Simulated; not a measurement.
# BGeNH (quartet): one geometry, many settings at a displaced geometry (v2)

What do other methods and options give for BGeNH (quartet) at this geometry, and how long do they take?

Program: an electronic-structure code, Gaussian basis. Level of theory: the settings change from run to run. These are calculated values, not measurements.

27 further runs of the same task are left out: 14 that didn't finish, 13 set aside as unsound or not needed. Runs told in other sessions of the task aren't counted.

## Step 1: What is computed

The geometry is a PBE0/def2-TZVP stationary point (not a proven minimum) with its atoms shifted at random (size 0.100 Å). No spin-orbit coupling is included. The filled d shell of Ge may be among the frozen orbitals whatever the setting's name suggests.

4 atoms, charge 0, spin multiplicity 4.

Atoms are counted from 1 here; the program's logs count them from 0.

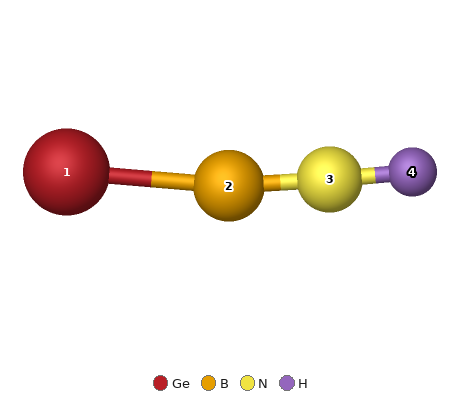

The structure; germanium red, boron amber, nitrogen yellow, hydrogen purple; atoms are numbered from 1 in the order of the file.

## Step 2: MP2 on UHF/cc-pVDZ

Input file in.yaml:

```yaml
crystal:
  periodic: [false, false, false]
  atoms:
    - {symbol: Ge, position_ang: [0.064568, 0.023749, -2.356558]}
    - {symbol: B, position_ang: [-0.100306, 0.032123, -0.372007]}
    - {symbol: N, position_ang: [-0.023685, -0.000301, 0.859260]}
    - {symbol: H, position_ang: [0.059423, -0.055571, 1.869305]}
basis:
  gaussian: {orbitals: cc-pVDZ}
magnetization: {spin_polarized: true, initial_magnetization: 3}
correlation: {method: mp2, electrons: outside_noble_gas}
```

Started as:

```bash
$ dft run in.yaml --threads 1 --pin off --events-out ev --progress --plain --max-ram 2393MiB
```

What it wrote:

```text
Functional definition: HF
  name "HF"
  cite "Fock, Z. Phys. 61, 126 (1930) doi:10.1007/BF01340294"
  parent pbe
  exchange = exact_x
  correlation = 0
642 factors; integrals over basis functions are off by at most 1.2e-3 eV
mean field evaluation 1: about -58635.2865 eV, gradient 2.7e1 eV
mean field evaluation 2: about -58635.3481 eV, gradient 2.7e1 eV
mean field evaluation 4: about -58639.8461 eV, gradient 3.5e0 eV
mean field evaluation 8: about -58640.1554 eV, gradient 5.3e-1 eV
mean field evaluation 16: about -58640.1691 eV, gradient 3.5e-6 eV
mean field evaluation 32: about -58638.5030 eV, gradient 1.9e-1 eV
mean field evaluation 64: about -58638.4986 eV, gradient 2.5e-2 eV
mean field -58640.16905856 eV, -2154.9864651678 hartree, gradient 3.5e-6 eV, S^2 3.756105; 4 other end points of the search recorded, 0 dependent functions left out
16 core orbitals not correlated: weight in the atoms' cores, before any rotation towards them, 0.999 or more for the frozen orbitals, at most 0.000 for the correlated occupied ones
reference -58640.16905856 eV, -2154.9864651678 hartree; 8, 5 occupied and 36, 39 virtual orbitals, 642 factors
second order -7.66104132 eV of doubles, -0.00000000 eV of singles
Total energy: -58647.83009988 eV, -2155.2680032435 hartree
```

Run time: 4.8 s. Hardware: 1 thread of Arm Neoverse V1, shared host.

From the report: ⟨S²⟩ of the determinant 3.756 (pure quartet: 3.75).

## Step 3: MP2 on ROHF/6-31G

Changes to in.yaml since step 2:

```diff
@@ -8,4 +8,6 @@
 basis:
-  gaussian: {orbitals: cc-pVDZ}
-magnetization: {spin_polarized: true, initial_magnetization: 3}
+  gaussian: {orbitals: 6-31G}
+magnetization: {spin_polarized: false, initial_magnetization: 3}
 correlation: {method: mp2, electrons: outside_noble_gas}
+accuracy: high
+output: {forces: true}
```

Same command.

What it wrote:

```text
Functional definition: HF
  name "HF"
  cite "Fock, Z. Phys. 61, 126 (1930) doi:10.1007/BF01340294"
  parent pbe
  exchange = exact_x
  correlation = 0
905 factors; integrals over basis functions are off by at most 4.5e-9 eV
mean field evaluation 1: about -58626.7272 eV, gradient 3.4e1 eV
mean field evaluation 2: about -58626.7672 eV, gradient 3.4e1 eV
mean field evaluation 4: about -58630.5900 eV, gradient 6.6e0 eV
mean field evaluation 8: about -58631.0333 eV, gradient 9.4e-1 eV
mean field evaluation 16: about -58631.0528 eV, gradient 1.2e-8 eV
mean field evaluation 32: about -58629.0383 eV, gradient 2.8e-2 eV
mean field evaluation 64: about -58629.0331 eV, gradient 5.5e-1 eV
mean field -58631.05282015 eV, -2154.6514495854 hartree, gradient 3.3e-8 eV, S^2 3.750000; 4 other end points of the search recorded, 0 dependent functions left out
mean field evaluation 96: about -58629.1096 eV, gradient 1.3e0 eV
mean field evaluation 128: about -58629.1354 eV, gradient 1.1e0 eV
mean field evaluation 160: about -58629.1733 eV, gradient 1.4e-2 eV
16 core orbitals not correlated: weight in the atoms' cores, before any rotation towards them, 0.998 or more for the frozen orbitals, at most 0.000 for the correlated occupied ones
reference -58631.05282015 eV, -2154.6514495854 hartree; 8, 5 occupied and 25, 28 virtual orbitals, 905 factors
second order -5.09860233 eV of doubles, -0.01250675 eV of singles
the calculation of the forces begins
Total energy: -58636.16392923 eV, -2154.8392793797 hartree
Atom 0 at     0.064568     0.023749    -2.356558 Å, force    -0.102149     0.028373    -0.173578 eV/Å
Atom 1 at    -0.100306     0.032123    -0.372007 Å, force     0.088003     0.016137    -2.108085 eV/Å
Atom 2 at    -0.023685    -0.000301     0.859260 Å, force     0.149184    -0.123836     3.033233 eV/Å
Atom 3 at     0.059423    -0.055571     1.869305 Å, force    -0.135038     0.079326    -0.751570 eV/Å
Dipole moment:     0.028896    -0.016968     0.115560 e Å
```

It took 7.5 s on 1 thread of Arm Neoverse V1, shared host.

## Step 4: HF (UHF)/cc-pVDZ

Input file in.yaml:

```yaml
crystal:
  periodic: [false, false, false]
  atoms:
    - {symbol: Ge, position_ang: [0.064568, 0.023749, -2.356558]}
    - {symbol: B, position_ang: [-0.100306, 0.032123, -0.372007]}
    - {symbol: N, position_ang: [-0.023685, -0.000301, 0.859260]}
    - {symbol: H, position_ang: [0.059423, -0.055571, 1.869305]}
basis:
  gaussian: {orbitals: cc-pVDZ}
magnetization: {spin_polarized: true, initial_magnetization: 3}
hamiltonian: {xc: hf}
scf: {lower_state_search: light}
output: {orbitals: {seedname: orbitals}}
```

Same command.

What it wrote:

```text
Functional definition: HF
  name "HF"
  cite "Fock, Z. Phys. 61, 126 (1930) doi:10.1007/BF01340294"
  parent pbe
  exchange = exact_x
  correlation = 0
642 factors; integrals over basis functions are off by at most 1.2e-3 eV
mean field evaluation 1: about -58635.2865 eV, gradient 2.7e1 eV
mean field evaluation 2: about -58635.3481 eV, gradient 2.7e1 eV
mean field evaluation 4: about -58639.8461 eV, gradient 3.5e0 eV
mean field evaluation 8: about -58640.1554 eV, gradient 5.3e-1 eV
mean field evaluation 16: about -58640.1691 eV, gradient 1.9e-5 eV
mean field evaluation 32: about -58638.4905 eV, gradient 3.7e-1 eV
mean field evaluation 64: about -58638.4780 eV, gradient 1.3e0 eV
mean field -58640.16905856 eV, -2154.9864651678 hartree, gradient 1.9e-5 eV, S^2 3.756106; 1 other end points of the search recorded, 0 dependent functions left out
reference -58640.16905856 eV, -2154.9864651678 hartree; 24, 21 occupied and 36, 39 virtual orbitals, 642 factors
Total energy: -58640.16905856 eV, -2154.9864651678 hartree
```

Wall time 2 s (1 thread of Arm Neoverse V1, shared host).

From the report: ⟨S²⟩ of the determinant 3.756 (pure quartet: 3.75).

## Step 5: MRCISD+Q(7,6)/STO-3G

Input file in.yaml:

```yaml
crystal:
  periodic: [false, false, false]
  atoms:
    - {symbol: Ge, position_ang: [0.064568, 0.023749, -2.356558]}
    - {symbol: B, position_ang: [-0.100306, 0.032123, -0.372007]}
    - {symbol: N, position_ang: [-0.023685, -0.000301, 0.859260]}
    - {symbol: H, position_ang: [0.059423, -0.055571, 1.869305]}
basis:
  gaussian: {orbitals: STO-3G}
magnetization: {spin_polarized: false, initial_magnetization: 3}
correlation: {method: fic_mrcisd_q, electrons: all, active_space: {window: {electrons: 7, orbitals: 6}}}
scf: {lower_state_search: off}
```

Launched as before.

What it wrote:

```text
Functional definition: HF
  name "HF"
  cite "Fock, Z. Phys. 61, 126 (1930) doi:10.1007/BF01340294"
  parent pbe
  exchange = exact_x
  correlation = 0
these checks for a lower state are left out or cut short: stability, starts, cluster_reference, orbital_swaps, neighbouring_geometries, increment
316 factors; integrals over basis functions are off by at most 7.6e-5 eV
mean field evaluation 1: about -57966.6339 eV, gradient 2.3e1 eV
mean field evaluation 2: about -57966.6487 eV, gradient 2.3e1 eV
mean field evaluation 4: about -57969.3316 eV, gradient 2.4e0 eV
mean field evaluation 8: about -57969.4486 eV, gradient 4.8e-2 eV
mean field -57969.44861515 eV, -2130.3379435031 hartree, gradient 2.0e-6 eV, S^2 3.750000; 0 other end points of the search recorded, 0 dependent functions left out
reference -57969.44861515 eV, -2130.3379435031 hartree; 24, 21 occupied and 5, 8 virtual orbitals, 316 factors
state -57970.13870370 eV, -2130.3633037895 hartree
contracted CI cycle   1: correlation 0.00000000 eV, 0.0000000000 hartree, residual 1.32e1 eV
contracted CI cycle   2: correlation -2.93347528 eV, -0.1078032283 hartree, residual 3.03e0 eV
contracted CI cycle   3: correlation -3.17864204 eV, -0.1168129404 hartree, residual 8.51e-1 eV
contracted CI cycle   4: correlation -3.19521531 eV, -0.1174219968 hartree, residual 2.83e-1 eV
contracted CI cycle   5: correlation -3.19671129 eV, -0.1174769733 hartree, residual 1.10e-1 eV
contracted CI cycle   6: correlation -3.19691262 eV, -0.1174843717 hartree, residual 4.28e-2 eV
contracted CI cycle   7: correlation -3.19694450 eV, -0.1174855436 hartree, residual 1.85e-2 eV
contracted CI cycle   8: correlation -3.19695139 eV, -0.1174857966 hartree, residual 8.08e-3 eV
contracted CI cycle   9: correlation -3.19695253 eV, -0.1174858386 hartree, residual 3.31e-3 eV
state -57970.13870370 eV, -2130.3633037895 hartree; corrected -57973.59822162 eV, -2130.4904387284 hartree
Total energy: -57973.59822162 eV, -2130.4904387284 hartree
Checks for a lower state left out: stability, starts, cluster_reference, orbital_swaps, neighbouring_geometries, increment
```

It took 1.5 s on 1 thread of Arm Neoverse V1, shared host.

From the report: 90 determinants; active occupations 2.00, 1.95, 1.00, 1.00, 1.00, 0.05.

## Step 6: CCSD(T) on UHF/6-31G

Input file in.yaml:

```yaml
crystal:
  periodic: [false, false, false]
  atoms:
    - {symbol: Ge, position_ang: [0.064568, 0.023749, -2.356558]}
    - {symbol: B, position_ang: [-0.100306, 0.032123, -0.372007]}
    - {symbol: N, position_ang: [-0.023685, -0.000301, 0.859260]}
    - {symbol: H, position_ang: [0.059423, -0.055571, 1.869305]}
basis:
  gaussian: {orbitals: 6-31G}
magnetization: {spin_polarized: true, initial_magnetization: 3}
correlation: {method: ccsd_t, electrons: valence}
output: {forces: true}
```

The command is unchanged.

What it wrote:

```text
Functional definition: HF
  name "HF"
  cite "Fock, Z. Phys. 61, 126 (1930) doi:10.1007/BF01340294"
  parent pbe
  exchange = exact_x
  correlation = 0
540 factors; integrals over basis functions are off by at most 3.3e-4 eV
mean field evaluation 1: about -58626.8155 eV, gradient 2.5e1 eV
mean field evaluation 2: about -58626.8213 eV, gradient 2.5e1 eV
mean field evaluation 4: about -58630.8001 eV, gradient 3.2e0 eV
mean field evaluation 8: about -58631.0811 eV, gradient 2.1e-1 eV
mean field evaluation 16: about -58630.7927 eV, gradient 3.2e0 eV
mean field evaluation 32: about -58629.1734 eV, gradient 1.6e-2 eV
mean field evaluation 64: about -58629.1735 eV, gradient 1.3e-2 eV
mean field evaluation 96: about -58629.1640 eV, gradient 7.1e-3 eV
mean field evaluation 128: about -58629.1734 eV, gradient 2.1e-3 eV
mean field evaluation 160: about -58624.7143 eV, gradient 7.3e-1 eV
mean field evaluation 192: about -58625.6382 eV, gradient 2.0e0 eV
mean field evaluation 224: about -58625.2166 eV, gradient 7.0e-1 eV
mean field evaluation 256: about -58625.5387 eV, gradient 6.1e0 eV
mean field evaluation 288: about -58629.1712 eV, gradient 1.9e-2 eV
mean field evaluation 320: about -58629.1620 eV, gradient 3.6e-1 eV
mean field evaluation 352: about -58629.1689 eV, gradient 3.6e-2 eV
mean field evaluation 384: about -58625.6925 eV, gradient 8.4e-1 eV
mean field evaluation 416: about -58625.4703 eV, gradient 8.9e-1 eV
mean field evaluation 448: about -58625.7159 eV, gradient 7.9e-1 eV
mean field evaluation 480: about -58629.1637 eV, gradient 5.4e-2 eV
mean field -58631.08295106 eV, -2154.6525568760 hartree, gradient 4.3e-6 eV, S^2 3.757238; 8 other end points of the search recorded, 0 dependent functions left out
determinant -58631.08295106 eV, -2154.6525568760 hartree, with singles and doubles -58640.47904233 eV, -2154.9978568614 hartree
determinant -58629.17347843 eV, -2154.5823850512 hartree, with singles and doubles -58637.79505824 eV, -2154.8992222652 hartree
determinant -58629.16393079 eV, -2154.5820341818 hartree, with singles and doubles -58637.79232717 eV, -2154.8991219002 hartree
determinant -58629.16384874 eV, -2154.5820311666 hartree, with singles and doubles -58637.80172936 eV, -2154.8994674244 hartree
11 core orbitals not correlated: weight in the atoms' cores, before any rotation towards them, 1.000 or more for the frozen orbitals, at most 0.000 for the correlated occupied ones
reference -58631.08295106 eV, -2154.6525568760 hartree; 13, 10 occupied and 25, 28 virtual orbitals, 540 factors
second order -9.33558516 eV of doubles, -0.00000000 eV of singles
cycle   1  -9.39560933 eV  change    4.8e-4 eV  update   1.1e-3
cycle   2  -9.39579247 eV  change   -1.8e-4 eV  update   7.0e-4
cycle   3  -9.39550889 eV  change    2.8e-4 eV  update   3.0e-4
cycle   4  -9.39553607 eV  change   -2.7e-5 eV  update   1.2e-4
cycle   5  -9.39578911 eV  change   -2.5e-4 eV  update   5.1e-5
cycle   6  -9.39584878 eV  change   -6.0e-5 eV  update   2.6e-5
cycle   7  -9.39582123 eV  change    2.8e-5 eV  update   1.5e-5
cycle   8  -9.39581452 eV  change    6.7e-6 eV  update   6.7e-6
cycle   9  -9.39581211 eV  change    2.4e-6 eV  update   2.5e-6
cycle  10  -9.39581103 eV  change    1.1e-6 eV  update   1.0e-6
cycle  11  -9.39581205 eV  change   -1.0e-6 eV  update   5.4e-7
perturbative correction -0.24569942 eV, -0.0090292873 hartree
the calculation of the forces begins
Total energy: -58640.72446253 eV, -2155.0068758873 hartree
Atom 0 at     0.064568     0.023749    -2.356558 Å, force    -0.084021     0.025665    -0.273745 eV/Å
Atom 1 at    -0.100306     0.032123    -0.372007 Å, force     0.053218     0.022988    -2.062272 eV/Å
Atom 2 at    -0.023685    -0.000301     0.859260 Å, force     0.156676    -0.122752     3.013716 eV/Å
Atom 3 at     0.059423    -0.055571     1.869305 Å, force    -0.125873     0.074099    -0.677699 eV/Å
Dipole moment:     0.027624    -0.016472     0.103344 e Å
```

Run time: 22 s. Hardware: 1 thread of Arm Neoverse V1, shared host.

From the report: ⟨S²⟩ of the determinant 3.757 (pure quartet: 3.75); correlation -9.6415 eV; T1 0.019; largest double amplitude 0.07.

## Step 7: All runs side by side

| level | correlated | functions | energy (eV) | time |
| --- | --- | --- | --- | --- |
| MP2 on UHF/cc-pVDZ | outside noble gas | 60 | -58647.8301 | 4.8 s |
| MP2 on ROHF/6-31G | outside noble gas | 49 | -58636.1639 | 7.5 s |
| HF (UHF)/cc-pVDZ |  | 60 | -58640.1691 | 2 s |
| MRCISD+Q(7,6)/STO-3G | all | 29 | -57973.5982 | 1.5 s |
| CCSD(T) on UHF/6-31G | valence | 49 | -58640.7245 | 22 s |

## Step 8: What came out

| quantity | value |
| --- | --- |
| runs | 5 |
| quickest | MRCISD+Q(7,6)/STO-3G, 1.5 s |
| slowest | CCSD(T) on UHF/6-31G, 22 s |

In words: Total energies in different bases, with other cores or another treatment of relativity can't be set against each other. «valence» and «outside noble gas» are the program's key words; the logs give how many orbitals each freezes, and for Ga to Kr the 3d shell needn't follow the word's plain sense. CCSD(T) on UHF/6-31G took 15 times as long as MRCISD+Q(7,6)/STO-3G; the jobs differ in more than the method.
